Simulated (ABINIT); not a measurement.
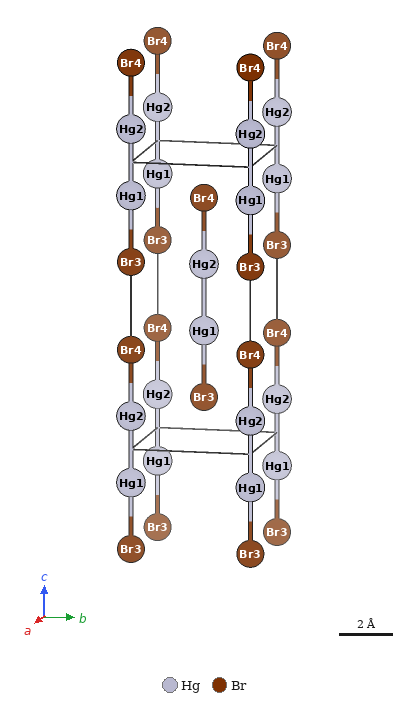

Fig. 1: The structure as given in the input (ball-and-stick view of the cell 2 times as large as that of the calculation, set on its symmetry axes, seen slightly off an axis; atoms are numbered from 1 in the order of the input). Near neighbours in the crystal (not all of them lie inside the picture): Hg has 1 Br at 2.57 Å and 1 Hg at 2.58 Å; Br has 1 Hg at 2.57 Å.

**Effective mass calculation, with input and output: HgBr (part 1 of 3)**

HgBr (I4/mmm, 4 atoms in the cell), computed with Kohn-Sham DFT of a periodic cell, PBE, PseudoDojo NC SR PBE v0.4.1 standard, no spin polarisation (ABINIT 10.8.3).

The structure derives from an entry of the Crystallography Open Database.

The input:
```
ndtset 3

pp_dirpath "./"
pseudos "Hg.upf, Br.upf"

acell 12.2134506703 12.2134506703 12.2134506703
rprim
    -0.3605092442     0.3605092442     0.8602709862
     0.3605092442    -0.3605092442     0.8602709862
     0.3605092442     0.3605092442    -0.8602709862
ntypat 2
znucl 80 35
natom 4
typat 1 1 2 2
xred
   0.8840000000   0.8840000000            0.0
   0.1160000000   0.1160000000            0.0
   0.6530000000   0.6530000000            0.0
   0.3470000000   0.3470000000            0.0

ecut 30.0

ixc 11

occopt 1

nstep 80
diemac 6.0

iomode 3
prteig 0
prtebands 0

kptopt1 1
ngkpt1 6 6 6
nshiftk1 1
shiftk1 0.0 0.0 0.0
nband1 27
tolvrs1 1.0e-14
prtden1 1
prtwf1 0

kptopt2 0
nkpt2 2
kpt2
  1/2 0.0 0.0
  -1/3 -1/3 1/3
istwfk2 2*1
nband2 32
getden2 1
kptopt3 0
nkpt3 2
kpt3
  1/2 0.0 0.0
  -1/3 -1/3 1/3
istwfk3 2*1
nband3 32
getden3 1

iscf2 -2
nbdbuf2 2
tolwfr2 1.0e-20
nstep2 200

iscf3 -3
getwfk3 2
rfelfd3 2
rfdir3 1 1 1
nqpt3 1
qpt3 0.0 0.0 0.0
tolwfr3 1.0e-20
nbdbuf3 2
nstep3 200
efmas3 1
efmas_bands3 27 27 28 28
efmas_calc_dirs3 1
efmas_n_dirs3 5
efmas_dirs3
  1 0 0
  0 1 0
  0 0 1
  1 1 0
  1 1 1
efmas_ntheta3 60
prtwf3 0
prtden3 0
prtpot3 0
```

Launched with:
```bash
abinit run.abi > log 2>&1
```

What the program printed:
```
.Version 10.8.3 of ABINIT
 DATASET    1 : space group I4/m m m (#139); Bravais tI (body-center tetrag.)
================================================================================
 Values of the parameters that define the memory need for DATASET  1.
     intxc =       0    ionmov =       0      iscf =       7    lmnmax =       7
     lnmax =       7     mgfft =      64  mpssoang =       4    mqgrid =    3001
     natom =       4  nloc_mem =       1    nspden =       1   nspinor =       1
    nsppol =       1      nsym =      16    n1xccc =    2501    ntypat =       2
    occopt =       1   xclevel =       2
       mpw =        6434          nfft =      262144          nkpt =          30
================================================================================
================================================================================

 DATASET    2 : space group I4/m m m (#139); Bravais tI (body-center tetrag.)
================================================================================
 Values of the parameters that define the memory need for DATASET  2.
     intxc =       0    ionmov =       0      iscf =      -2    lmnmax =       7
     lnmax =       7     mgfft =      64  mpssoang =       4    mqgrid =    3001
     natom =       4  nloc_mem =       1    nspden =       1   nspinor =       1
    nsppol =       1      nsym =      16    n1xccc =    2501    ntypat =       2
    occopt =       1   xclevel =       2
       mpw =        6418          nfft =      262144          nkpt =           2
================================================================================
================================================================================

 DATASET    3 : space group I4/m m m (#139); Bravais tI (body-center tetrag.)
================================================================================
 Values of the parameters that define the memory need for DATASET  3 (RF).
     intxc =       0      iscf =      -3    lmnmax =      25     lnmax =       7
     mgfft =      64  mpssoang =       4    mqgrid =    3001     natom =       4
  nloc_mem =       1    nspden =       1   nspinor =       1    nsppol =       1
      nsym =      16    n1xccc =    2501    ntypat =       2    occopt =       1
   xclevel =       2
      nfft =      262144          nkpt =           2
================================================================================
================================================================================

--------------------------------------------------------------------------------
------------- Echo of variables that govern the present computation ------------
--------------------------------------------------------------------------------
 -outvars: echo values of preprocessed input variables --------
            acell      1.2213450670E+01  1.2213450670E+01  1.2213450670E+01 Bohr
              amu      2.00590000E+02  7.99040000E+01
           diemac      6.00000000E+00
             ecut      3.00000000E+01 Hartree
           getden1          0
           getden2          1
           getden3          1
           getwfk1          0
           getwfk2          0
           getwfk3          2
             iscf1          7
             iscf2         -2
             iscf3         -3
              ixc          11
           jdtset        1    2    3
           kptopt1          1
           kptopt2          0
           kptopt3          0
         kptrlatt        6    0    0      0    6    0      0    0    6
          kptrlen1     5.28367424E+01
          kptrlen2     3.00000000E+01
          kptrlen3     3.00000000E+01
            natom           4
            nband1         27
            nband2         32
            nband3         32
           nbdbuf1          0
           nbdbuf2          2
           nbdbuf3          2
           ndtset           3
            ngfft          64      64      64
             nkpt1         30
             nkpt2          2
             nkpt3          2
             nqpt1          0
             nqpt2          0
             nqpt3          1
            nstep1         80
            nstep2        200
            nstep3        200
             nsym          16
           ntypat           2
        optdriver1          0
        optdriver2          0
        optdriver3          1
           prtden1          1
           prtden2          1
           prtden3          0
        prtebands           0
           prteig           0
            prtwf1          0
            prtwf2          1
            prtwf3          0
           rfelfd1          0
           rfelfd2          0
           rfelfd3          2
            rprim     -3.6050924420E-01  3.6050924420E-01  8.6027098620E-01
                       3.6050924420E-01 -3.6050924420E-01  8.6027098620E-01
                       3.6050924420E-01  3.6050924420E-01 -8.6027098620E-01
           shiftk1     0.00000000E+00  0.00000000E+00  0.00000000E+00
           shiftk2     5.00000000E-01  5.00000000E-01  5.00000000E-01
           shiftk3     5.00000000E-01  5.00000000E-01  5.00000000E-01
          spgroup         139
           tolvrs1     1.00000000E-14
           tolvrs2     0.00000000E+00
           tolvrs3     0.00000000E+00
           tolwfr1     0.00000000E+00
           tolwfr2     1.00000000E-20
           tolwfr3     1.00000000E-20
            typat      1  1  2  2
           useylm1          0
           useylm2          0
           useylm3          1
           xangst     -7.5480951364E-17 -3.5990960710E-17  9.8300799934E+00
                       4.1581605600E-17 -5.6209141574E-17  1.2899199991E+00
                       2.5724888939E-17 -1.0806782851E-16  7.2613599952E+00
                       5.0462564359E-18 -4.8802764908E-17  3.8586399974E+00
            xcart     -1.4263832580E-16 -6.8013058751E-17  1.8576158983E+01
                       7.8577846460E-17 -1.0621988335E-16  2.4375955227E+00
                       4.8612994714E-17 -2.0421859891E-16  1.3721981692E+01
                       9.5360426249E-18 -9.2223859864E-17  7.2917728136E+00
             xred      8.8400000000E-01  8.8400000000E-01 -2.3921011192E-17
                       1.1600000000E-01  1.1600000000E-01 -3.1389562197E-18
                       6.5300000000E-01  6.5300000000E-01 -1.7670158720E-17
                       3.4700000000E-01  3.4700000000E-01 -9.3898086918E-18
            znucl       80.00000   35.00000

================================================================================

 chkinp: Checking input parameters for consistency, jdtset=   1.

 chkinp: Checking input parameters for consistency, jdtset=   2.

 chkinp: Checking input parameters for consistency, jdtset=   3.

================================================================================
== DATASET  1 ==================================================================

--- !DatasetInfo
iteration_state: {dtset: 1, }
dimensions: {natom: 4, nkpt: 30, mband: 27, nsppol: 1, nspinor: 1, nspden: 1, mpw: 6434, }
cutoff_energies: {ecut:  30.0, pawecutdg:  -1.0, }
electrons: {nelect:   5.40000000E+01, charge:   0.00000000E+00, occopt:   1.00000000E+00, tsmear:   1.00000000E-02, }
meta: {optdriver: 0, ionmov: 0, optcell: 0, iscf: 7, paral_kgb: 0, }
...

 Exchange-correlation functional for the present dataset will be:
  GGA: Perdew-Burke-Ernzerhof functional - ixc=11
  J.P.Perdew, K.Burke, M.Ernzerhof, PRL 77, 3865 (1996)

 Real(R)+Recip(G) space primitive vectors, cartesian coordinates (Bohr,Bohr^-1):
 R(1)= -4.4030619  4.4030619 10.5068773  G(1)=  0.0000000  0.1135573  0.0475879
 R(2)=  4.4030619 -4.4030619 10.5068773  G(2)=  0.1135573  0.0000000  0.0475879
 R(3)=  4.4030619  4.4030619-10.5068773  G(3)=  0.1135573  0.1135573  0.0000000
 Unit cell volume ucvol=  8.1478538E+02 bohr^3
 Angles (23,13,12)=  1.37737053E+02  1.37737053E+02  6.13059543E+01 degrees

 getcut: wavevector=  0.0000  0.0000  0.0000  ngfft=  64  64  64
         ecut(hartree)=     30.000   => boxcut(ratio)=   2.12582

--- Pseudopotential description ------------------------------------------------
- pspini: atom type   1  psp file is ./Hg.upf
  80.00000  20.00000  171031                  znucl, zion, pspdat
12 -101130 3 -1 1262                          pspcod,pspxc,lmax,lloc,mmax
     nproj     2     2     2     1

- pspini: atom type   2  psp file is ./Br.upf
  35.00000   7.00000  171031                  znucl, zion, pspdat
12 -101130 2 -1 1098                          pspcod,pspxc,lmax,lloc,mmax
     nproj     2     2     2     0

   4.54931768E+03                                ecore*ucvol(ha*bohr**3)
--------------------------------------------------------------------------------

================================================================================

--- !BeginCycle
iteration_state: {dtset: 1, }
solver: {iscf: 7, nstep: 80, nline: 4, wfoptalg: 0, }
tolerances: {tolvrs: 1.00E-14, }
...

     iter   Etot(hartree)      deltaE(h)  residm     vres2
 ETOT  1  -360.92886373852    -3.609E+02 1.842E-01 1.591E+04
 ETOT  2  -362.39876928706    -1.470E+00 3.461E-02 3.080E+04
 ETOT  3  -364.50265669106    -2.104E+00 4.252E-02 3.247E+03
 ETOT  4  -364.67778290920    -1.751E-01 1.832E-02 1.260E+03
 ETOT  5  -364.74973348160    -7.195E-02 3.211E-04 2.721E+02
 ETOT  6  -364.75530372805    -5.570E-03 2.009E-05 1.734E+02
 ETOT  7  -364.76504152781    -9.738E-03 5.834E-05 2.786E+01
 ETOT  8  -364.76677406524    -1.733E-03 1.837E-05 1.242E+00
 ETOT  9  -364.76683750599    -6.344E-05 6.390E-07 2.867E-01
 ETOT 10  -364.76685707718    -1.957E-05 3.259E-07 1.272E-03
 ETOT 11  -364.76685718993    -1.128E-07 5.940E-09 1.464E-04
 ETOT 12  -364.76685720026    -1.033E-08 1.626E-10 6.464E-06
 ETOT 13  -364.76685720072    -4.570E-10 7.855E-12 2.133E-07
 ETOT 14  -364.76685720072     1.762E-12 7.064E-13 1.913E-08
 ETOT 15  -364.76685720073    -7.674E-12 2.607E-14 7.816E-10
 ETOT 16  -364.76685720074    -9.322E-12 6.417E-16 4.595E-11
 ETOT 17  -364.76685720075    -1.410E-11 1.182E-16 1.585E-12
 ETOT 18  -364.76685720071     3.644E-11 1.980E-18 2.489E-14
 ETOT 19  -364.76685720069     2.001E-11 1.128E-19 2.187E-15

 At SCF step   19       vres2   =  2.19E-15 < tolvrs=  1.00E-14 =>converged.

 Cartesian components of stress tensor (hartree/bohr^3)
  sigma(1 1)= -5.75664232E-05  sigma(3 2)=  0.00000000E+00
  sigma(2 2)= -5.75664232E-05  sigma(3 1)=  0.00000000E+00
  sigma(3 3)= -1.13164158E-04  sigma(2 1)=  0.00000000E+00

--- !ResultsGS
iteration_state: {dtset: 1, }
comment   : Summary of ground state results
lattice_vectors:
- [ -4.4030619,   4.4030619,  10.5068773, ]
- [  4.4030619,  -4.4030619,  10.5068773, ]
- [  4.4030619,   4.4030619, -10.5068773, ]
lattice_lengths: [  12.21345,   12.21345,   12.21345, ]
lattice_angles: [137.737, 137.737,  61.306, ] # degrees, (23, 13, 12)
lattice_volume:   8.1478538E+02
convergence: {deltae:  2.001E-11, res2:  2.187E-15, residm:  1.128E-19, diffor: null, }
etotal    :  -3.64766857E+02
entropy   :   0.00000000E+00
fermie    :   1.17502566E-01
cartesian_stress_tensor: # hartree/bohr^3
- [ -5.75664232E-05,   0.00000000E+00,   0.00000000E+00, ]
- [  0.00000000E+00,  -5.75664232E-05,   0.00000000E+00, ]
- [  0.00000000E+00,   0.00000000E+00,  -1.13164158E-04, ]
pressure_GPa:   2.2389E+00
xred      :
- [  8.8400E-01,   8.8400E-01,  -2.3921E-17, Hg]
- [  1.1600E-01,   1.1600E-01,  -3.1390E-18, Hg]
- [  6.5300E-01,   6.5300E-01,  -1.7670E-17, Br]
- [  3.4700E-01,   3.4700E-01,  -9.3898E-18, Br]
cartesian_forces: # hartree/bohr
- [ -7.29582770E-20,  -1.87481683E-20,  -1.32770812E-03, ]
- [ -2.55370160E-20,   2.86730926E-20,   1.32770812E-03, ]
- [ -3.18319211E-20,   2.23781875E-20,  -1.30844266E-03, ]
- [  1.30327214E-19,  -3.23031118E-20,   1.30844266E-03, ]
force_length_stats: {min:   1.30844266E-03, max:   1.32770812E-03, mean:   1.31807539E-03, }
...

 Integrated electronic density in atomic spheres:
 ------------------------------------------------
 Atom  Sphere_radius  Integrated_density
    1        2.00000         16.53483500
    2        2.00000         16.53483500
    3        2.00000          4.19488207
    4        2.00000          4.19488207
================================================================================

 ----iterations are completed or convergence reached----

 Mean square residual over all n,k,spin=   11.529E-21; max=  11.281E-20
 reduced coordinates (array xred) for    4 atoms
       0.884000000000      0.884000000000     -0.000000000000
       0.116000000000      0.116000000000     -0.000000000000
       0.653000000000      0.653000000000     -0.000000000000
       0.347000000000      0.347000000000     -0.000000000000
 rms dE/dt=  1.3849E-02; max dE/dt=  1.3950E-02; dE/dt below (all hartree)
    1       0.013950066279      0.013950066279     -0.013950066279
    2      -0.013950066279     -0.013950066279      0.013950066279
    3       0.013747646425      0.013747646425     -0.013747646425
    4      -0.013747646425     -0.013747646425      0.013747646425

 cartesian coordinates (angstrom) at end:
    1     -0.00000000000000    -0.00000000000000     9.83007999344787
    2      0.00000000000000    -0.00000000000000     1.28991999914022
    3      0.00000000000000    -0.00000000000000     7.26135999516003
    4      0.00000000000000    -0.00000000000000     3.85863999742807

 cartesian forces (hartree/bohr) at end:
    1     -0.00000000000000    -0.00000000000000    -0.00132770812327
    2     -0.00000000000000     0.00000000000000     0.00132770812327
    3     -0.00000000000000     0.00000000000000    -0.00130844266040
    4      0.00000000000000    -0.00000000000000     0.00130844266040
 frms,max,avg= 7.6101150E-04 1.3277081E-03   0.000E+00  0.000E+00  0.000E+00 h/b

 cartesian forces (eV/Angstrom) at end:
    1     -0.00000000000000    -0.00000000000000    -0.06827349674999
    2     -0.00000000000000     0.00000000000000     0.06827349674999
    3     -0.00000000000000     0.00000000000000    -0.06728282681768
    4      0.00000000000000    -0.00000000000000     0.06728282681768
 frms,max,avg= 3.9132785E-02 6.8273497E-02   0.000E+00  0.000E+00  0.000E+00 e/A
 length scales= 12.213450670300 12.213450670300 12.213450670300 bohr
              =  6.463079756826  6.463079756826  6.463079756826 angstroms
 Fermi (or HOMO) energy (hartree) =   0.11750   Average Vxc (hartree)=  -0.33780
 Eigenvalues (hartree) for nkpt=  30  k points:
 kpt#   1, nband= 27, wtk=  0.00463, kpt=  0.0000  0.0000  0.0000 (reduced coord)
  -4.05881   -4.05855   -2.16580   -2.16041   -2.15848   -2.15848   -2.15800   -2.15800
  -0.40436   -0.38304   -0.14050   -0.09858   -0.09858   -0.07689   -0.07634   -0.07122
  -0.06777   -0.06777   -0.06764   -0.05618    0.00221    0.01433    0.01667    0.05593
   0.05593    0.07107    0.07107
 prteigrs : prtvol=0 or 1, do not print more k-points.

--- !EnergyTerms
iteration_state     : {dtset: 1, }
comment             : Components of total free energy in Hartree
kinetic             :  1.04006666536501E+02
hartree             :  1.15901063567603E+02
xc                  : -6.55474272292575E+01
Ewald energy        : -1.91970588290781E+02
psp_core            :  5.58345523328484E+00
local_psp           : -3.49395017644869E+02
non_local_psp       :  1.66549906268265E+01
total_energy        : -3.64766857200693E+02
total_energy_eV     : -9.92581184102065E+03
band_energy         : -4.47351104214688E+01
...

 Cartesian components of stress tensor (hartree/bohr^3)
  sigma(1 1)= -5.75664232E-05  sigma(3 2)=  0.00000000E+00
  sigma(2 2)= -5.75664232E-05  sigma(3 1)=  0.00000000E+00
  sigma(3 3)= -1.13164158E-04  sigma(2 1)=  0.00000000E+00

-Cartesian components of stress tensor (GPa)         [Pressure=  2.2389E+00 GPa]
- sigma(1 1)= -1.69366264E+00  sigma(3 2)=  0.00000000E+00
- sigma(2 2)= -1.69366264E+00  sigma(3 1)=  0.00000000E+00
- sigma(3 3)= -3.32940447E+00  sigma(2 1)=  0.00000000E+00

================================================================================
== DATASET  2 ==================================================================

--- !DatasetInfo
iteration_state: {dtset: 2, }
dimensions: {natom: 4, nkpt: 2, mband: 32, nsppol: 1, nspinor: 1, nspden: 1, mpw: 6418, }
cutoff_energies: {ecut:  30.0, pawecutdg:  -1.0, }
electrons: {nelect:   5.40000000E+01, charge:   0.00000000E+00, occopt:   1.00000000E+00, tsmear:   1.00000000E-02, }
meta: {optdriver: 0, ionmov: 0, optcell: 0, iscf: -2, paral_kgb: 0, }
...

 mkfilename : getden/=0, take file _DEN from output of DATASET   1.
```

Cost: the ABINIT run behind this (4 atoms in its input) needed 9.6 min of wall time on one thread of Arm Neoverse V1. The host was shared, so the time is rough.
